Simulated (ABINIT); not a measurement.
## Phonon calculation of Hf (part 1 of 2)

System: Hf (2 atoms in the cell).
Method: Kohn-Sham DFT of a periodic cell, LDA, JTH PAW LDA v2.0, no spin polarisation (ABINIT 10.8.3).

The structure derives from an entry of the Crystallography Open Database.

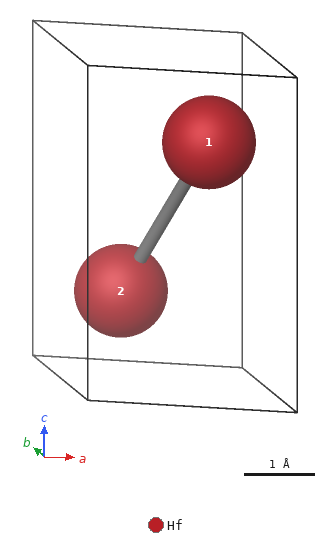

The structure (ball-and-stick view of the cell of the calculation, seen slightly off an axis; atoms are numbered from 1 in the order of the input). An atom can appear more than once, as a periodic image.

**Key numbers**

```tsv
quantity	value
outcome	converged
space group (tolerance 0.01 Å)	P6₃/mmc (194)
electrons treated	24
free energy	−2736.4336 eV
Fermi energy	−1.693 eV
gap on the k-point mesh	none (metallic)
pressure	0.03 GPa
largest force (length of the vector)	under 0.001 eV/Å
hardware	1 thread of Arm Neoverse V1, 24 GiB of memory available, shared host
```

**Notes**

Spin–orbit coupling is left out, which matters for Hf.

**Input file**
```
ndtset 2

pp_dirpath "./"
pseudos "Hf.LDA_PW-JTH.xml"

acell 3*1.0
rprim
     5.9004585906     0.0000000000     0.0000000000
    -2.9502292953     5.1099470353     0.0000000000
     0.0000000000     0.0000000000     9.3272013577
ntypat 1
znucl 72
natom 2
typat 1 1
chkprim 0
chksymtnons 0
tolsym 1.0e-6
xred
            2/3            1/3            3/4
            1/3            2/3            1/4

ecut 17.0
pawecutdg 34.0
ecutsm 0.5

ngkpt 12 12 6
nshiftk 1
shiftk 0.0 0.0 0.0

ixc 7

nband 20
occopt 3
tsmear 0.1 eV

nstep 80

prteig 0
prtebands 0
prtwf 0
prtden 0
prtpot 0

kptopt1 1
tolvrs1 1.0e-11
prtwf1 1
tolwfr1 1.0e-14
nbdbuf1 4
nline1 6

rfphon2 1
rfatpol2 1 2
rfdir2 1 1 1
getwfk2 1
kptopt2 2
nqpt2 1
qpt2 0.0 0.0 0.0
tolvrs2 1.0e-8
```

**File mrgddb.in**
```
merged_DDB
Hf
2
runo_DS1_DDB
runo_DS2_DDB
```

**File anaddb.abi**
```
ddb_filepath "merged_DDB"
output_file "anaddb.abo"
outdata_prefix "ana"
asr 1
chneut 0
dipdip 0
dieflag 0
enunit 0
eivec 1
nph1l 1
qph1l 0.0 0.0 0.0 1.0
```

Launched with:
```bash
abinit run.abi > log 2>&1
mrgddb < mrgddb.in > mrgddb.log 2>&1
anaddb anaddb.abi > anaddb.log 2>&1
```

**Output**
```
.Version 10.8.3 of ABINIT
 DATASET    1 : space group P6_3/m m c (#194); Bravais hP (primitive hexag.)
================================================================================
 Values of the parameters that define the memory need for DATASET  1.
     intxc =       0    ionmov =       0      iscf =      17    lmnmax =      18
     lnmax =       6     mgfft =      36  mpssoang =       3    mqgrid =    3001
     natom =       2  nloc_mem =       2    nspden =       1   nspinor =       1
    nsppol =       1      nsym =      24    n1xccc =       1    ntypat =       1
    occopt =       3   xclevel =       1
       mpw =         971          nfft =       20736          nkpt =          76
 PAW method is used; the additional fine FFT grid is defined by:
   mgfftf=        50    nfftf =     51200
================================================================================
================================================================================

 DATASET    2 : space group P6_3/m m c (#194); Bravais hP (primitive hexag.)
================================================================================
 Values of the parameters that define the memory need for DATASET  2 (RF).
     intxc =       0      iscf =       7    lmnmax =      18     lnmax =       6
     mgfft =      36  mpssoang =       3    mqgrid =    3001     natom =       2
  nloc_mem =       2    nspden =       1   nspinor =       1    nsppol =       1
      nsym =      24    n1xccc =       1    ntypat =       1    occopt =       3
   xclevel =       1
      nfft =       20736          nkpt =         436
================================================================================
================================================================================

--------------------------------------------------------------------------------
------------- Echo of variables that govern the present computation ------------
--------------------------------------------------------------------------------
 -outvars: echo values of preprocessed input variables --------
            acell      1.0000000000E+00  1.0000000000E+00  1.0000000000E+00 Bohr
              amu      1.78490000E+02
          chkprim           0
      chksymtnons           0
             ecut      1.70000000E+01 Hartree
           ecutsm      5.00000000E-01 Hartree
           getwfk1          0
           getwfk2          1
             iscf1         17
             iscf2          7
                       outvar_i_n : Printing only first  50 k-points.
              ixc           7
           jdtset        1    2
                       outvar_i_n : Printing only first  50 k-points.
           kptopt1          1
           kptopt2          2
         kptrlatt       12    0    0      0   12    0      0    0    6
          kptrlen      5.59632081E+01
            natom           2
            nband1         20
            nband2         20
           nbdbuf1          4
           nbdbuf2          2
           ndtset           2
            ngfft          24      24      36
          ngfftdg          32      32      50
             nkpt1         76
             nkpt2        436
            nline1          6
            nline2          4
             nqpt1          0
             nqpt2          1
            nstep          80
             nsym          24
           ntypat           1
                       prtocc : prtvol=0, do not print more k-points.
                       prtocc : prtvol=0, do not print more k-points.
           occopt           3
        optdriver1          0
        optdriver2          1
        pawecutdg      3.40000000E+01 Hartree
           prtden           0
        prtebands           0
           prteig           0
            prtwf1          1
            prtwf2          0
           rfphon1          0
           rfphon2          1
            rprim      5.9004585906E+00  0.0000000000E+00  0.0000000000E+00
                      -2.9502292953E+00  5.1099470353E+00  0.0000000000E+00
                       0.0000000000E+00  0.0000000000E+00  9.3272013577E+00
          spgroup         194
           tolsym      1.00000000E-06
           tolvrs1     1.00000000E-11
           tolvrs2     1.00000000E-08
           tolwfr1     1.00000000E-14
           tolwfr2     0.00000000E+00
           tsmear      3.67493222E-03 Hartree
            typat      1  1
           useylm           1
                       outvars : Printing only first  50 k-points.
           xangst      1.5611941090E+00  9.0135583939E-01  3.7018067975E+00
                       2.0558174911E-17  1.8027116788E+00  1.2339355992E+00
            xcart      2.9502292953E+00  1.7033156784E+00  6.9954010183E+00
                       3.8849320231E-17  3.4066313569E+00  2.3318003394E+00
             xred      6.6666666667E-01  3.3333333333E-01  7.5000000000E-01
                       3.3333333333E-01  6.6666666667E-01  2.5000000000E-01
            znucl       72.00000

================================================================================

 chkinp: Checking input parameters for consistency, jdtset=   1.

 chkinp: Checking input parameters for consistency, jdtset=   2.

================================================================================
== DATASET  1 ==================================================================

--- !DatasetInfo
iteration_state: {dtset: 1, }
dimensions: {natom: 2, nkpt: 76, mband: 20, nsppol: 1, nspinor: 1, nspden: 1, mpw: 971, }
cutoff_energies: {ecut:  17.0, pawecutdg:  34.0, }
electrons: {nelect:   2.40000000E+01, charge:   0.00000000E+00, occopt:   3.00000000E+00, tsmear:   3.67493222E-03, }
meta: {optdriver: 0, ionmov: 0, optcell: 0, iscf: 17, paral_kgb: 0, }
...

 Exchange-correlation functional for the present dataset will be:
  LDA: Perdew-Wang 92 LSD fit to Ceperley-Alder data - ixc=7
  J.P.Perdew and Y.Wang, PRB 45, 13244 (1992)

 Real(R)+Recip(G) space primitive vectors, cartesian coordinates (Bohr,Bohr^-1):
 R(1)=  5.9004586  0.0000000  0.0000000  G(1)=  0.1694784  0.0978484  0.0000000
 R(2)= -2.9502293  5.1099470  0.0000000  G(2)=  0.0000000  0.1956967  0.0000000
 R(3)=  0.0000000  0.0000000  9.3272014  G(3)=  0.0000000  0.0000000  0.1072133
 Unit cell volume ucvol=  2.8122474E+02 bohr^3
 Angles (23,13,12)=  9.00000000E+01  9.00000000E+01  1.20000000E+02 degrees

 Coarse grid specifications (used for wave-functions):

 getcut: wavevector=  0.0000  0.0000  0.0000  ngfft=  24  24  36
         ecut(hartree)=     17.000   => boxcut(ratio)=   2.07951

 Fine grid specifications (used for densities):

 getcut: wavevector=  0.0000  0.0000  0.0000  ngfft=  32  32  50
         ecut(hartree)=     34.000   => boxcut(ratio)=   2.04227

--- Pseudopotential description ------------------------------------------------
- pspini: atom type   1  psp file is ./Hf.LDA_PW-JTH.xml
 Pseudopotential format is: paw10
 basis_size (lnmax)=  6 (lmn_size= 18), orbitals=   0   0   1   1   2   2
 Spheres core radius: rc_sph= 2.41119446
 Shapefunction is SIN type: shapef(r)=[sin(pi*r/rshp)/(pi*r/rshp)]**2
 Radius for shape functions =  2.41119446
 Compensation charge density is not taken into account in XC energy/potential

   4.38839564E+03                                ecore*ucvol(ha*bohr**3)
--------------------------------------------------------------------------------

================================================================================

--- !BeginCycle
iteration_state: {dtset: 1, }
solver: {iscf: 17, nstep: 80, nline: 6, wfoptalg: 10, }
tolerances: {tolwfr: 1.00E-14, tolvrs: 1.00E-11, }
...

     iter   Etot(hartree)      deltaE(h)  residm     nres2
 ETOT  1  -99.647021952184    -9.965E+01 3.135E+00 1.025E+00
 ETOT  2  -100.56349942948    -9.165E-01 2.221E-03 2.166E-01
 ETOT  3  -100.56204840856     1.451E-03 3.378E-04 1.268E-02
 ETOT  4  -100.56208113107    -3.272E-05 1.964E-05 3.794E-04
 ETOT  5  -100.56208171096    -5.799E-07 5.317E-07 1.255E-05
 ETOT  6  -100.56208164510     6.585E-08 3.431E-08 7.265E-07
 ETOT  7  -100.56208164569    -5.870E-10 2.614E-09 8.563E-08
 ETOT  8  -100.56208164538     3.080E-10 1.353E-10 3.076E-10
 ETOT  9  -100.56208164542    -3.807E-11 5.077E-13 2.951E-11
 ETOT 10  -100.56208164542    -7.674E-13 4.403E-14 2.135E-12
 ETOT 11  -100.56208164542     5.542E-13 9.935E-15 2.743E-13

 At SCF step   11  max residual=  9.94E-15 < tolwfr=  1.00E-14 AND nres2   =  2.74E-13 < tolvrs=  1.00E-11 =>converged.

 Cartesian components of stress tensor (hartree/bohr^3)
  sigma(1 1)=  3.98875745E-06  sigma(3 2)=  0.00000000E+00
  sigma(2 2)=  3.98871700E-06  sigma(3 1)=  0.00000000E+00
  sigma(3 3)= -1.11717136E-05  sigma(2 1)=  0.00000000E+00

--- !ResultsGS
iteration_state: {dtset: 1, }
comment   : Summary of ground state results
lattice_vectors:
- [  5.9004586,   0.0000000,   0.0000000, ]
- [ -2.9502293,   5.1099470,   0.0000000, ]
- [  0.0000000,   0.0000000,   9.3272014, ]
lattice_lengths: [   5.90046,    5.90046,    9.32720, ]
lattice_angles: [ 90.000,  90.000, 120.000, ] # degrees, (23, 13, 12)
lattice_volume:   2.8122474E+02
convergence: {deltae:  5.542E-13, res2:  2.743E-13, residm:  9.935E-15, diffor: null, }
etotal    :  -1.00562082E+02
entropy   :   0.00000000E+00
fermie    :  -6.22109478E-02
cartesian_stress_tensor: # hartree/bohr^3
- [  3.98875745E-06,   0.00000000E+00,   0.00000000E+00, ]
- [  0.00000000E+00,   3.98871700E-06,   0.00000000E+00, ]
- [  0.00000000E+00,   0.00000000E+00,  -1.11717136E-05, ]
pressure_GPa:   3.1326E-02
xred      :
- [  6.6667E-01,   3.3333E-01,   7.5000E-01, Hf]
- [  3.3333E-01,   6.6667E-01,   2.5000E-01, Hf]
cartesian_forces: # hartree/bohr
- [  1.09522818E-27,   6.32330286E-28,  -0.00000000E+00, ]
- [ -1.09522818E-27,  -6.32330286E-28,  -0.00000000E+00, ]
force_length_stats: {min:   1.26466057E-27, max:   1.26466057E-27, mean:   1.26466057E-27, }
...

 Integrated electronic density in atomic spheres:
 ------------------------------------------------
 Atom  Sphere_radius  Integrated_density
    1        2.41119          9.59331375
    2        2.41119          9.59331375

================================================================================

 ----iterations are completed or convergence reached----

 Mean square residual over all n,k,spin=   42.181E-16; max=  99.350E-16
 reduced coordinates (array xred) for    2 atoms
       0.666666666667      0.333333333333      0.750000000000
       0.333333333333      0.666666666667      0.250000000000
 rms dE/dt=  3.9329E-27; max dE/dt=  8.6165E-27; dE/dt below (all hartree)
    1      -0.000000000000      0.000000000000      0.000000000000
    2       0.000000000000      0.000000000000      0.000000000000

 cartesian coordinates (angstrom) at end:
    1      1.56119410895205     0.90135583938921     3.70180679748742
    2      0.00000000000000     1.80271167877842     1.23393559916247

 cartesian forces (hartree/bohr) at end:
    1      0.00000000000000     0.00000000000000    -0.00000000000000
    2     -0.00000000000000    -0.00000000000000    -0.00000000000000
 frms,max,avg= 7.3015212E-28 1.0952282E-27   0.000E+00  0.000E+00  0.000E+00 h/b

 cartesian forces (eV/Angstrom) at end:
    1      0.00000000000000     0.00000000000000    -0.00000000000000
    2     -0.00000000000000    -0.00000000000000    -0.00000000000000
 frms,max,avg= 3.7545932E-26 5.6318898E-26   0.000E+00  0.000E+00  0.000E+00 e/A
 length scales=  1.000000000000  1.000000000000  1.000000000000 bohr
              =  0.529177210544  0.529177210544  0.529177210544 angstroms
 Fermi (or HOMO) energy (hartree) =  -0.06221   Average Vxc (hartree)=  -0.43910
 Eigenvalues (hartree) for nkpt=  76  k points:
 kpt#   1, nband= 20, wtk=  0.00116, kpt=  0.0000  0.0000  0.0000 (reduced coord)
  -2.32981   -2.32616   -1.20096   -1.16644   -1.16644   -1.16047   -1.16047   -1.16013
  -0.34055   -0.20653   -0.02360   -0.01999   -0.01999   -0.00815    0.01298    0.01298
   0.03775    0.03775    0.14642    0.14642
      occupation numbers for kpt#   1
   2.00000    2.00000    2.00000    2.00000    2.00000    2.00000    2.00000    2.00000
   2.00000    2.00000    0.00005    0.00002    0.00002    0.00000    0.00000    0.00000
   0.00000    0.00000    0.00000    0.00000
 prteigrs : prtvol=0 or 1, do not print more k-points.
```
